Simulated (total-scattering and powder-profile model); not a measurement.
# Sc₇CoI₁₂: how vibrations blur the distances

Sc₇CoI₁₂ (space group R3̄, No. 148); a = 15.050 Å and c = 10.358 Å (computed by DFT). G(r) was computed for X-rays from the same positions with three strengths of thermal motion, and cut at Q = 30 Å⁻¹.

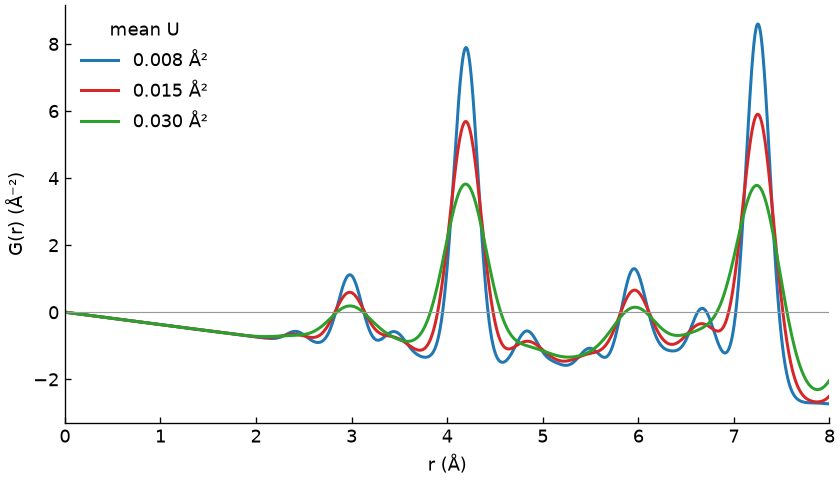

The highest peak shown, at 7.25 Å, sinks from 8.6 to 3.8 Å⁻² as the mean square displacement of the atoms (along one direction) goes from 0.008 to 0.030 Å². A pair's distance spreads by the displacements of both atoms, so its peak has the variance Uᵢ + Uⱼ; the number of pairs, and with it the area, stays. The model lets near neighbours move partly together, which keeps the first peaks sharper than the far ones. Whether Sc₇CoI₁₂ takes this structure at room conditions isn't tested here.
